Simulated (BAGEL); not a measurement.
# B3LYP/6-31G(d) (density fitting with qzvpp-jkfit, spherical functions) run of PH3 (SMILES P)

Aim: the energy change on altering one bond length of PH3 at B3LYP/6-31G* (density fitting with qzvpp-jkfit, spherical functions), from 2 runs. 

The results are computed with BAGEL 1.2.2.

3 further runs of the same task are left out: 1 that didn't finish, 2 set aside as unsound or not needed. Runs told in other sessions of the task aren't counted.

**Experimental background.**

From NIST CCCBDB, for the gas: dipole moment 0.58 D.

How close the calculation comes is told below.

### 1 Starting point

PH3 has 4 atoms, charge 0, and is taken as a singlet. SMILES: `P`. Geometry: relaxed at PBE0-D4/def2-TZVP.

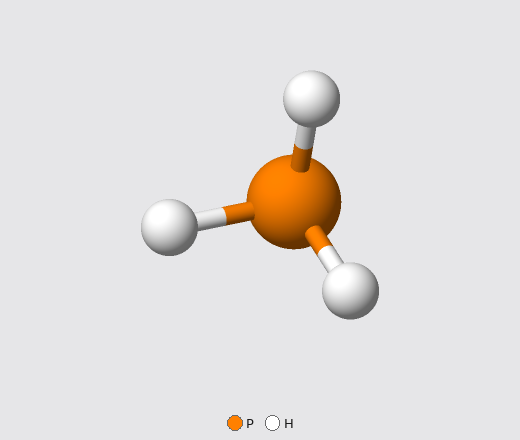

The structure, seen from a chosen angle (phosphorus orange, hydrogen white).

### 2 The energy at B3LYP/6-31G(d) (density fitting with qzvpp-jkfit, spherical functions)

File calc.json:

```json
{ "bagel" : [

{
  "title" : "molecule",
  "basis" : "6-31gs.json",
  "df_basis" : "qzvpp-jkfit",
  "angstrom" : true,
  "geometry" : [
    { "atom" : "P", "xyz" : [    0.346000,   -0.326500,   -0.332800 ] },
    { "atom" : "H", "xyz" : [    0.630900,   -0.034000,    1.027000 ] },
    { "atom" : "H", "xyz" : [   -1.005500,   -0.663000,   -0.057200 ] },
    { "atom" : "H", "xyz" : [    0.028700,    1.023500,   -0.636900 ] }
  ]
},
{ "title" : "ks", "xc_func" : "b3lyp" },
{ "title" : "print", "file" : "orbitals.molden", "orbitals" : true }

]}
```

The basis set 6-31G* is read from a file made from the Basis Set Exchange's data (not shown).

Started as:

```
$ BAGEL_NUM_THREADS=1 BAGEL calc.json > calc.out
```

The program printed:

```text
* using 1 threads per process

  ===============================================================
  ===============================================================

  *** Geometry ***

  { "atom" : "P", "xyz" : [      0.653845,     -0.616996,     -0.628901 ] },
  { "atom" : "H", "xyz" : [      1.192228,     -0.064251,      1.940749 ] },
  { "atom" : "H", "xyz" : [     -1.900120,     -1.252888,     -0.108092 ] },
  { "atom" : "H", "xyz" : [      0.054235,      1.934135,     -1.203567 ] },

  Number of auxiliary basis functions:      182

  Since a DF basis is specified, we compute 2- and 3-index integrals:
    o Being stored without compression. Storage requirement is 0.001 GB

  Number of basis functions:       24
  Number of electrons      :       18

    * METHOD: MOLECULE                             0.03

  *** Kohn-Sham DFT ***

    * Removing 4673 points whose weight is below 1.00e-10
    * Grid points: 54951

  === Nuclear Repulsion ===
    17.5426218416

       - DIIS with orbital gradients will be used.

  === KS iteration (b3lyp / 6-31gs.json) ===
      0       -339.20210222          0.10179837           0.06
      1       -341.70465016          0.09662929           0.05
      2       -342.33526307          0.07952298           0.04
      3       -343.13472710          0.00736877           0.04
      4       -343.13759273          0.00205844           0.04
      5       -343.13779191          0.00005674           0.04
      6       -343.13779226          0.00000317           0.04
      7       -343.13779226          0.00000037           0.04
      8       -343.13779226          0.00000014           0.04
      9       -343.13779226          0.00000001           0.04
     10       -343.13779226          0.00000000           0.04
    * SCF iteration converged.

    * Permanent dipole moment:
           (    0.225580,    -0.212925,    -0.216924) a.u.

    * METHOD: KS                                   0.61

    * METHOD: PRINT                                0.00

  ===============================================================
```

Wall time 0.79 s (1 thread of Arm Neoverse V1, shared host).

### 3 The distorted shape, same level

File job.json:

```json
{ "bagel" : [

{
  "title" : "molecule",
  "basis" : "6-31gs.json",
  "df_basis" : "qzvpp-jkfit",
  "angstrom" : true,
  "geometry" : [
    { "atom" : "P", "xyz" : [    0.504648,   -1.001493,   -0.180752 ] },
    { "atom" : "H", "xyz" : [    0.789548,   -0.708993,    1.179048 ] },
    { "atom" : "H", "xyz" : [   -0.846852,   -1.337993,    0.094848 ] },
    { "atom" : "H", "xyz" : [    0.028700,    1.023500,   -0.636900 ] }
  ]
},
{ "title" : "ks", "xc_func" : "b3lyp" },
{ "title" : "print", "file" : "orbitals.molden", "orbitals" : true }

]}
```

The basis set 6-31G* is read from a file made from the Basis Set Exchange's data (not shown).

Started as:

```
$ BAGEL_NUM_THREADS=1 BAGEL job.json > job.out
```

The program printed:

```text
* using 1 threads per process

  ===============================================================
  ===============================================================

  *** Geometry ***

  { "atom" : "P", "xyz" : [      0.953647,     -1.892547,     -0.341572 ] },
  { "atom" : "H", "xyz" : [      1.492029,     -1.339803,      2.228078 ] },
  { "atom" : "H", "xyz" : [     -1.600318,     -2.528440,      0.179237 ] },
  { "atom" : "H", "xyz" : [      0.054235,      1.934135,     -1.203567 ] },

  Number of auxiliary basis functions:      182

  Since a DF basis is specified, we compute 2- and 3-index integrals:
    o Being stored without compression. Storage requirement is 0.001 GB

  Number of basis functions:       24
  Number of electrons      :       18

    * METHOD: MOLECULE                             0.03

  *** Kohn-Sham DFT ***

    * Removing 4114 points whose weight is below 1.00e-10
    * Grid points: 55510

  === Nuclear Repulsion ===
    15.5691373063

       - DIIS with orbital gradients will be used.

  === KS iteration (b3lyp / 6-31gs.json) ===
      0       -339.06191282          0.08888586           0.06
      1       -341.34578116          0.09738274           0.05
      2       -341.70033323          0.09032545           0.05
      3       -343.05900852          0.01057357           0.04
      4       -343.06477642          0.00449138           0.04
      5       -343.06627949          0.00043627           0.04
      6       -343.06628831          0.00036036           0.05
      7       -343.06630025          0.00003159           0.04
      8       -343.06630031          0.00000528           0.04
      9       -343.06630031          0.00000090           0.04
     10       -343.06630031          0.00000007           0.04
     11       -343.06630031          0.00000003           0.05
     12       -343.06630031          0.00000000           0.04
    * SCF iteration converged.

    * Permanent dipole moment:
           (    0.157310,     0.176127,    -0.339592) a.u.

    * METHOD: KS                                   0.71

    * METHOD: PRINT                                0.00

  ===============================================================
```

Run time: 0.89 s. Hardware: 1 thread of Arm Neoverse V1, shared host.

### 4 Summary of results

At B3LYP/6-31G* (density fitting with qzvpp-jkfit, spherical functions):

| quantity | value |
| --- | --- |
| first shape: total energy | -343.13779 Eh |
| first shape: dipole moment | 0.96 D |
| first shape: HOMO energy | -7.51 eV |
| first shape: LUMO energy | 0.89 eV |
| first shape: HOMO–LUMO gap | 8.40 eV |
| distorted shape: total energy | -343.06630 Eh |
| distorted shape: dipole moment | 1.05 D |
| distorted shape: HOMO energy | -7.60 eV |
| distorted shape: LUMO energy | -2.22 eV |
| distorted shape: HOMO–LUMO gap | 5.38 eV |
| energy change with the P1–H4 bond stretched from 1.420 to 2.130 Å | 1.945 eV |

What this shows: With the P1–H4 bond stretched from 1.420 to 2.130 Å the energy rises by 1.95 eV (45 kcal/mol). The first shape isn't relaxed at this level, so the change isn't measured from a minimum. The measured dipole moment is 0.58 D (NIST CCCBDB); the computed value is 0.38 D (66 %) too high.
